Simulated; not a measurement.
# C3H9BO3: one molecule under many settings

Aim: run C3H9BO3 under a spread of inputs, and see what each costs and gives.

Method: the settings change from run to run; program: unnamed code, Gaussian basis.

### 1 The molecule

The geometry comes from an earlier relaxation with PBE0-D4 in a triple-zeta def2 set; it is a stationary point, not always the lowest conformer.

SMILES `CC(C)OB(O)O`, 16 atoms, charge 0, spin multiplicity 1.

Atoms are counted from 1 here; the program's logs count them from 0.

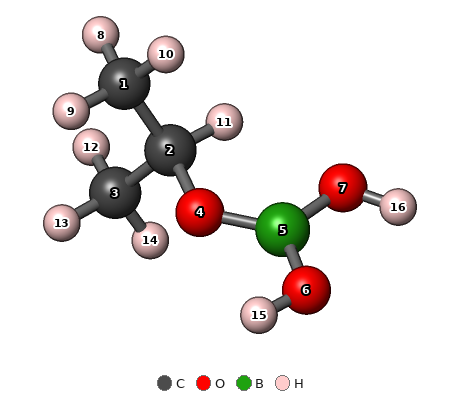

The geometry (carbon dark grey, oxygen red, boron green, hydrogen pink); atoms are numbered from 1 in the order of the file.

### 2 HSE06/6-31++G**

Set apart from the defaults: a grid of angular degree 47, high accuracy, the search for lower states set to light.

The input, in.yaml:

```yaml
crystal:
  periodic: [false, false, false]
  atoms:
    - {symbol: C, position_ang: [0.860270, 0.360683, 1.611695]}
    - {symbol: C, position_ang: [0.161724, -0.371197, 0.486250]}
    - {symbol: C, position_ang: [0.877136, -1.643693, 0.087385]}
    - {symbol: O, position_ang: [0.113578, 0.491851, -0.649445]}
    - {symbol: B, position_ang: [-1.055817, 0.909568, -1.200727]}
    - {symbol: O, position_ang: [-1.026455, 1.738879, -2.291094]}
    - {symbol: O, position_ang: [-2.263810, 0.520591, -0.691800]}
    - {symbol: H, position_ang: [0.918616, -0.270376, 2.501449]}
    - {symbol: H, position_ang: [1.875827, 0.633915, 1.314326]}
    - {symbol: H, position_ang: [0.320261, 1.272811, 1.872724]}
    - {symbol: H, position_ang: [-0.862382, -0.610208, 0.789327]}
    - {symbol: H, position_ang: [0.935891, -2.331970, 0.933624]}
    - {symbol: H, position_ang: [1.893136, -1.419297, -0.247017]}
    - {symbol: H, position_ang: [0.349105, -2.144491, -0.726307]}
    - {symbol: H, position_ang: [-0.127275, 1.942705, -2.557173]}
    - {symbol: H, position_ang: [-2.992605, 0.897529, -1.189016]}
basis:
  gaussian: {orbitals: "6-31++G**", final_grid: {core_spheres: 20, valence_spheres: 16, degree: 47}}
hamiltonian: {xc: {name: HSE06}}
accuracy: high
scf: {lower_state_search: light}
output: {forces: true}
```

Started as:

```sh
> dft run in.yaml --threads 4 --pin off --events-out ev --progress --plain --max-ram 11315MiB
```

What it wrote (excerpt; [...] marks lines left out):

```text
Functional definition: HSE06
  name "HSE06"
  cite "Heyd, Scuseria & Ernzerhof, J. Chem. Phys. 118, 8207 (2003) doi:10.1063/1.1564060"
  cite "Krukau, Vydrov, Izmaylov & Scuseria, J. Chem. Phys. 125, 224106 (2006) doi:10.1063/1.2404663"
  cite "Heyd & Scuseria, J. Chem. Phys. 120, 7274 (2004) doi:10.1063/1.1668634"
  cite "Ernzerhof & Perdew, J. Chem. Phys. 109, 3313 (1998) doi:10.1063/1.476928"
  cite "Perdew, Burke & Ernzerhof, Phys. Rev. Lett. 77, 3865 (1996) doi:10.1103/PhysRevLett.77.3865"
  parent pbe
[...]
  # The whole range is PBE's own exchange, as in plane waves. The composition of these papers is wPBEh.
[...]
4115 factors; integrals over basis functions are off by at most 9.9e-9 eV
166 factors; integrals over basis functions are off by at most 1.8e-9 eV
[...]
mean field -10068.57868417 eV, -370.0134419156 hartree, gradient 2.4e-8 eV, S^2 0.000000; 0 other end points of the search recorded, 0 dependent functions left out
[...]
reference -10068.57869323 eV, -370.0134422484 hartree; 28, 28 occupied and 159, 159 virtual orbitals, 4115 factors
Total energy: -10068.57869323 eV, -370.0134422484 hartree
Atom 0 at     0.860270     0.360683     1.611695 Å, force     0.026564     0.041913     0.041405 eV/Å
Atom 1 at     0.161724    -0.371197     0.486250 Å, force    -0.060886    -0.037629     0.050462 eV/Å
Atom 2 at     0.877136    -1.643693     0.087385 Å, force     0.027380    -0.050251    -0.030121 eV/Å
Atom 3 at     0.113578     0.491851    -0.649445 Å, force     0.108312     0.057698    -0.076830 eV/Å
Atom 4 at    -1.055817     0.909568    -1.200727 Å, force    -0.002518     0.002315    -0.004420 eV/Å
Atom 5 at    -1.026455     1.738879    -2.291094 Å, force    -0.088014     0.046323    -0.060556 eV/Å
Atom 6 at    -2.263810     0.520591    -0.691800 Å, force    -0.042435    -0.063364     0.083833 eV/Å
Atom 7 at     0.918616    -0.270376     2.501449 Å, force     0.005203    -0.045818     0.074353 eV/Å
Atom 8 at     1.875827     0.633915     1.314326 Å, force     0.081096     0.026854    -0.016046 eV/Å
Atom 9 at     0.320261     1.272811     1.872724 Å, force    -0.033576     0.075617     0.029803 eV/Å
Atom 10 at    -0.862382    -0.610208     0.789327 Å, force    -0.085135    -0.014346     0.017744 eV/Å
Atom 11 at     0.935891    -2.331970     0.933624 Å, force     0.005082    -0.058886     0.064146 eV/Å
Atom 12 at     1.893136    -1.419297    -0.247017 Å, force     0.081342     0.009047    -0.029592 eV/Å
Atom 13 at     0.349105    -2.144491    -0.726307 Å, force    -0.032419    -0.049344    -0.065328 eV/Å
Atom 14 at    -0.127275     1.942705    -2.557173 Å, force     0.093826     0.026215    -0.034397 eV/Å
Atom 15 at    -2.992605     0.897529    -1.189016 Å, force    -0.083824     0.033657    -0.044457 eV/Å
Dipole moment:     0.089417    -0.038844     0.051501 e Å
```

Run time: 8.5 s. Hardware: 4 threads of Intel Xeon 6975P-C, shared host; peak memory 1.2 GiB.

Largest force 0.145 eV/Å, dipole 0.53 D.

### 3 revPBE/pcseg-2

Options: charge -1, multiplicity 2, coordinates scaled by 0.96, density fitting with cc-pVTZ-jkfit, finite nuclei, D3(BJ) dispersion, relativity set to scalar.

The input, in.yaml:

```yaml
crystal:
  periodic: [false, false, false]
  atoms:
    - {symbol: C, position_ang: [0.825859, 0.346255, 1.547227]}
    - {symbol: C, position_ang: [0.155255, -0.356349, 0.466800]}
    - {symbol: C, position_ang: [0.842051, -1.577945, 0.083889]}
    - {symbol: O, position_ang: [0.109035, 0.472177, -0.623467]}
    - {symbol: B, position_ang: [-1.013585, 0.873185, -1.152698]}
    - {symbol: O, position_ang: [-0.985397, 1.669324, -2.199450]}
    - {symbol: O, position_ang: [-2.173257, 0.499767, -0.664128]}
    - {symbol: H, position_ang: [0.881871, -0.259561, 2.401391]}
    - {symbol: H, position_ang: [1.800793, 0.608559, 1.261753]}
    - {symbol: H, position_ang: [0.307450, 1.221899, 1.797815]}
    - {symbol: H, position_ang: [-0.827887, -0.585800, 0.757754]}
    - {symbol: H, position_ang: [0.898455, -2.238691, 0.896279]}
    - {symbol: H, position_ang: [1.817411, -1.362525, -0.237136]}
    - {symbol: H, position_ang: [0.335141, -2.058712, -0.697255]}
    - {symbol: H, position_ang: [-0.122184, 1.864997, -2.454886]}
    - {symbol: H, position_ang: [-2.872901, 0.861628, -1.141456]}
basis:
  gaussian: {orbitals: pcseg-2, fitting: {mean_field: cc-pVTZ-jkfit}, nuclear_model: gaussian}
total_charge: -1
magnetization: {spin_polarized: true, initial_magnetization: 1}
hamiltonian: {xc: {name: revPBE}, dispersion: d3bj, pseudopotentials: {relativity: scalar}}
output: {forces: true}
```

Same command.

What it wrote (excerpt; [...] marks lines left out):

```text
Functional definition: revPBE
  name "revPBE"
  cite "Zhang & Yang, Phys. Rev. Lett. 80, 890 (1998) doi:10.1103/PhysRevLett.80.890"
  cite "Perdew, Burke & Ernzerhof, Phys. Rev. Lett. 77, 3865 (1996) doi:10.1103/PhysRevLett.77.3865"
[...]
823 factors; integrals over basis functions are off by at most 7.6e-1 eV
[...]
mean field -10083.32920219 eV, -370.5555134544 hartree, gradient 1.9e-5 eV, S^2 0.750329; 8 other end points of the search recorded, 0 dependent functions left out
[...]
reference -10083.32926900 eV, -370.5555159097 hartree; 29, 28 occupied and 307, 308 virtual orbitals, 823 factors
Total energy: -10084.15905625 eV, -370.5860100287 hartree
Relativity: scalar
Atom 0 at     0.825859     0.346255     1.547227 Å, force     0.216987     0.197376     0.505690 eV/Å
Atom 1 at     0.155255    -0.356349     0.466800 Å, force    -0.090656    -0.241000     0.315942 eV/Å
[...]
Atom 6 at    -2.173257     0.499767    -0.664128 Å, force    -0.913477    -2.317833     3.046794 eV/Å
Atom 7 at     0.881871    -0.259561     2.401391 Å, force     0.167927    -1.136708     1.743192 eV/Å
Atom 8 at     1.800793     0.608559     1.261753 Å, force     1.792453     0.504554    -0.454942 eV/Å
Atom 9 at     0.307450     1.221899     1.797815 Å, force    -0.994478     1.725091     0.491756 eV/Å
Atom 10 at    -0.827887    -0.585800     0.757754 Å, force    -1.715385    -0.495589     0.631873 eV/Å
Atom 11 at     0.898455    -2.238691     0.896279 Å, force     0.169451    -1.373985     1.562128 eV/Å
Atom 12 at     1.817411    -1.362525    -0.237136 Å, force     1.794211     0.322513    -0.593116 eV/Å
Atom 13 at     0.335141    -2.058712    -0.697255 Å, force    -0.971899    -0.945530    -1.539321 eV/Å
Atom 14 at    -0.122184     1.864997    -2.454886 Å, force     3.059546     0.797746    -1.042468 eV/Å
Atom 15 at    -2.872901     0.861628    -1.141456 Å, force    -2.676380     1.223344    -1.614067 eV/Å
Dipole moment:     0.264999     0.030710    -0.039260 e Å
```

Wall time 13 s (4 threads of Intel Xeon 6975P-C, shared host); peak memory 0.94 GiB.

Largest force 3.936 eV/Å, ⟨S²⟩ 0.750.

### 4 wB97X-V/def2-TZVPP

This run has atoms shaken by 0.03 Å, a grid of angular degree 47.

The input, in.yaml:

```yaml
crystal:
  periodic: [false, false, false]
  atoms:
    - {symbol: C, position_ang: [0.865862, 0.409189, 1.614546]}
    - {symbol: C, position_ang: [0.151780, -0.373131, 0.452302]}
    - {symbol: C, position_ang: [0.866057, -1.669680, 0.090604]}
    - {symbol: O, position_ang: [0.096056, 0.457979, -0.633429]}
    - {symbol: B, position_ang: [-1.136912, 0.915704, -1.171739]}
    - {symbol: O, position_ang: [-1.077859, 1.676442, -2.294464]}
    - {symbol: O, position_ang: [-2.271060, 0.526610, -0.683187]}
    - {symbol: H, position_ang: [0.944463, -0.272609, 2.520442]}
    - {symbol: H, position_ang: [1.861010, 0.606290, 1.328060]}
    - {symbol: H, position_ang: [0.306524, 1.231056, 1.923787]}
    - {symbol: H, position_ang: [-0.851449, -0.617558, 0.760463]}
    - {symbol: H, position_ang: [0.942237, -2.360507, 0.901176]}
    - {symbol: H, position_ang: [1.855769, -1.426391, -0.244374]}
    - {symbol: H, position_ang: [0.362454, -2.174245, -0.722912]}
    - {symbol: H, position_ang: [-0.129677, 1.936554, -2.572515]}
    - {symbol: H, position_ang: [-2.935900, 0.864020, -1.202255]}
basis:
  gaussian: {orbitals: def2-TZVPP, final_grid: {core_spheres: 20, valence_spheres: 16, degree: 47}}
hamiltonian: {xc: {name: wB97X-V}}
```

Launched as before.

What it wrote (excerpt; [...] marks lines left out):

```text
Functional definition: wB97X-V
  name "wB97X-V"
  cite "Mardirossian & Head-Gordon, Phys. Chem. Chem. Phys. 16, 9904 (2014) doi:10.1039/C3CP54374A"
  cite "Becke, J. Chem. Phys. 107, 8554 (1997) doi:10.1063/1.475007"
  cite "Vydrov & Van Voorhis, J. Chem. Phys. 133, 244103 (2010) doi:10.1063/1.3521275"
[...]
      + integral(e_c_pw_opposite_spin*poly(b97_u_opposite, cos0, cos1)) + vv10(b, c)
1693 factors; their error is unknown
433 factors; integrals over basis functions are off by at most 9.3e-6 eV
[...]
mean field -10080.31381219 eV, -370.4446999160 hartree, gradient 3.4e-5 eV, S^2 0.000000; 0 other end points of the search recorded, 0 dependent functions left out
reference -10080.31380976 eV, -370.4446998265 hartree; 28, 28 occupied and 315, 315 virtual orbitals, 1693 factors
Total energy: -10080.31380976 eV, -370.4446998265 hartree
```

Run time: 6 s. Hardware: 4 threads of Intel Xeon 6975P-C, shared host; peak memory 1.1 GiB.

### 5 wB97X/aug-cc-pVDZ

Options: atoms shaken by 0.03 Å, a point charge of 0.50 e beside it, high accuracy.

The input, in.yaml:

```yaml
crystal:
  periodic: [false, false, false]
  atoms:
    - {symbol: C, position_ang: [0.931544, 0.371158, 1.572267]}
    - {symbol: C, position_ang: [0.134044, -0.417469, 0.472910]}
    - {symbol: C, position_ang: [0.841515, -1.693608, 0.061270]}
    - {symbol: O, position_ang: [0.059365, 0.436883, -0.687256]}
    - {symbol: B, position_ang: [-1.008595, 0.879244, -1.222192]}
    - {symbol: O, position_ang: [-1.019838, 1.743239, -2.335694]}
    - {symbol: O, position_ang: [-2.270168, 0.528208, -0.702060]}
    - {symbol: H, position_ang: [0.890681, -0.287764, 2.529584]}
    - {symbol: H, position_ang: [1.841416, 0.629371, 1.366782]}
    - {symbol: H, position_ang: [0.266497, 1.287886, 1.884861]}
    - {symbol: H, position_ang: [-0.909441, -0.630697, 0.806309]}
    - {symbol: H, position_ang: [0.932470, -2.295759, 0.933382]}
    - {symbol: H, position_ang: [1.887959, -1.375722, -0.248113]}
    - {symbol: H, position_ang: [0.387667, -2.164336, -0.714951]}
    - {symbol: H, position_ang: [-0.165822, 1.977861, -2.518593]}
    - {symbol: H, position_ang: [-3.007856, 0.890504, -1.201419]}
basis:
  gaussian: {orbitals: aug-cc-pVDZ, point_charges: [{charge: 0.50, position_ang: [5.290, -0.136, 0.351]}]}
hamiltonian: {xc: {name: wB97X}}
accuracy: high
output: {forces: true}
```

Same command.

What it wrote (excerpt; [...] marks lines left out):

```text
Functional definition: wB97X
  name "wB97X"
  cite "Chai & Head-Gordon, J. Chem. Phys. 128, 084106 (2008) doi:10.1063/1.2834918"
  cite "Becke, J. Chem. Phys. 107, 8554 (1997) doi:10.1063/1.475007"
[...]
  # The coefficients of nought are those of the uniform gas.
[...]
      + exact_x_lr(omega)
[...]
      + integral(e_c_pw_opposite_spin*poly(b97_u_opposite, 1, cos1, cos2, cos3, cos4))
4757 factors; integrals over basis functions are off by at most 3.4e-9 eV
834 factors; integrals over basis functions are off by at most 2.5e-9 eV
[...]
mean field -10077.46446493 eV, -370.3399883356 hartree, gradient 8.2e-8 eV, S^2 0.000000; 0 other end points of the search recorded, 0 dependent functions left out
[...]
reference -10077.46445333 eV, -370.3399879091 hartree; 28, 28 occupied and 214, 214 virtual orbitals, 4757 factors
Total energy: -10077.46445333 eV, -370.3399879091 hartree
[...]
Atom 6 at    -2.270168     0.528208    -0.702060 Å, force     0.667820     0.023849    -0.237652 eV/Å
Atom 7 at     0.890681    -0.287764     2.529584 Å, force     0.359741     0.929759    -1.418723 eV/Å
Atom 8 at     1.841416     0.629371     1.366782 Å, force     5.920046     1.648760    -1.690106 eV/Å
Atom 9 at     0.266497     1.287886     1.884861 Å, force     1.442029    -1.393914    -0.709159 eV/Å
Atom 10 at    -0.909441    -0.630697     0.806309 Å, force     0.608013     0.192983    -0.007202 eV/Å
Atom 11 at     0.932470    -2.295759     0.933382 Å, force     0.070886    -1.029818     0.818973 eV/Å
Atom 12 at     1.887959    -1.375722    -0.248113 Å, force    -0.901786    -0.533474     0.128621 eV/Å
Atom 13 at     0.387667    -2.164336    -0.714951 Å, force    -1.602452    -1.709488    -2.527593 eV/Å
Atom 14 at    -0.165822     1.977861    -2.518593 Å, force     3.438087     1.113943    -1.089869 eV/Å
Atom 15 at    -3.007856     0.890504    -1.201419 Å, force     0.219047     0.053166    -0.008633 eV/Å
Dipole moment:     0.054666    -0.107027     0.155372 e Å
```

Run time: 27 s. Hardware: 4 threads of Intel Xeon 6975P-C, shared host; peak memory 2.8 GiB.

Largest force 9.743 eV/Å, dipole 0.94 D.

(Continued in part 2 of 2.)
